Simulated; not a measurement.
**Run report: C2H3BF (charge +1), single-point calculation**

- system: C2H3BF, charge +1
- method: RKS PBE0-D4/def2-TZVPP

The geometry comes from this level: PBE0-D4/def2-TZVP.

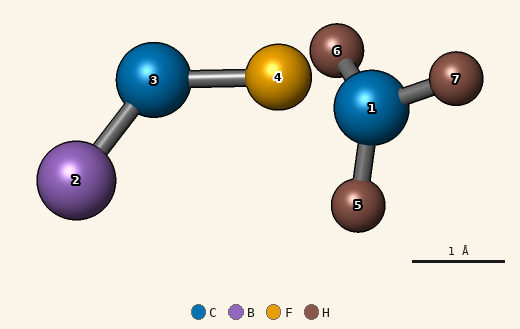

Figure 1. The structure as given in the input (ball-and-stick view, seen at a tilt; atoms are numbered from 1 in the order of the input). Bond lengths as drawn: B–C 1.45 Å, C–F 1.39 Å and C–H 1.09 Å.

Input
```yaml
crystal:
  periodic: [false, false, false]
  atoms:
    - {symbol: C, position_ang: [0.682945, 0.652259, -0.307048]}
    - {symbol: B, position_ang: [-1.254102, -2.021734, 1.108968]}
    - {symbol: C, position_ang: [-1.258767, -1.015064, 0.071365]}
    - {symbol: F, position_ang: [-0.767505, 0.269401, 0.257362]}
    - {symbol: H, position_ang: [1.326372, 0.105056, 0.374561]}
    - {symbol: H, position_ang: [0.628325, 0.280224, -1.325113]}
    - {symbol: H, position_ang: [0.642731, 1.729846, -0.180088]}
basis:
  gaussian: {orbitals: def2-TZVPP}
total_charge: 1
hamiltonian: {xc: pbe0, dispersion: d4}
output: {orbitals: {seedname: orbitals}}
```

Machine: 2 threads of Arm Neoverse V2, 23 GiB of memory available, shared host.

Command:
```bash
dft run in.yaml --threads 2 --pin off --events-out ev --progress --plain --max-ram 4352MiB
```

The program's output
```
Functional definition: PBE0
  name "PBE0"
  cite "Adamo & Barone, J. Chem. Phys. 110, 6158 (1999) doi:10.1063/1.478522"
  cite "Perdew, Burke & Ernzerhof, Phys. Rev. Lett. 77, 3865 (1996) doi:10.1103/PhysRevLett.77.3865"
  parent pbe
  parameter a = 0.25
  parameter kappa = 0.804
  parameter beta = 0.06672455060314922
  exchange = (1 - a)*pbe_x(kappa = kappa, mu = beta*pi^2/3) + a*exact_x
  correlation = pbe_c(beta = beta)
862 factors; their error is unknown
mean field evaluation 1: about -5476.6860 eV, gradient 7.8e1 eV
mean field evaluation 2: about -5328.5695 eV, gradient 2.3e2 eV
mean field evaluation 4: about -5490.1597 eV, gradient 3.6e1 eV
mean field evaluation 8: about -5493.7081 eV, gradient 5.8e-1 eV
mean field evaluation 16: about -5493.7117 eV, gradient 5.5e-3 eV
mean field -5493.71172063 eV, -201.8901819617 hartree, gradient 1.4e-5 eV, S^2 0.000000; 2 other end points of the search recorded, 0 dependent functions left out
reference -5493.71175072 eV, -201.8901830673 hartree; 14, 14 occupied and 152, 152 virtual orbitals, 862 factors
Total energy: -5493.77973520 eV, -201.8926814509 hartree
```

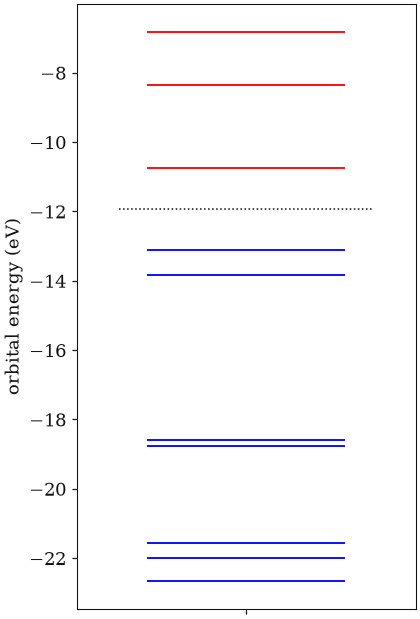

Figure 2. Orbital energies near the frontier; the dotted line parts filled from empty levels, and levels within 0.02 eV of each other stand side by side. Highest filled −13.12 eV, lowest empty −10.76 eV, 2.36 eV apart.

Summary

```tsv
quantity	value
outcome	converged
total energy	−5493.7797 eV
mean-field energy	−5493.7118 eV
dispersion energy	−0.0680 eV
SCF solution under orbital rotations	stable
HOMO	−13.12 eV
LUMO	−10.76 eV
wall time	2.4 s (CPU time 4.6 s)
peak memory	0.27 GiB
```
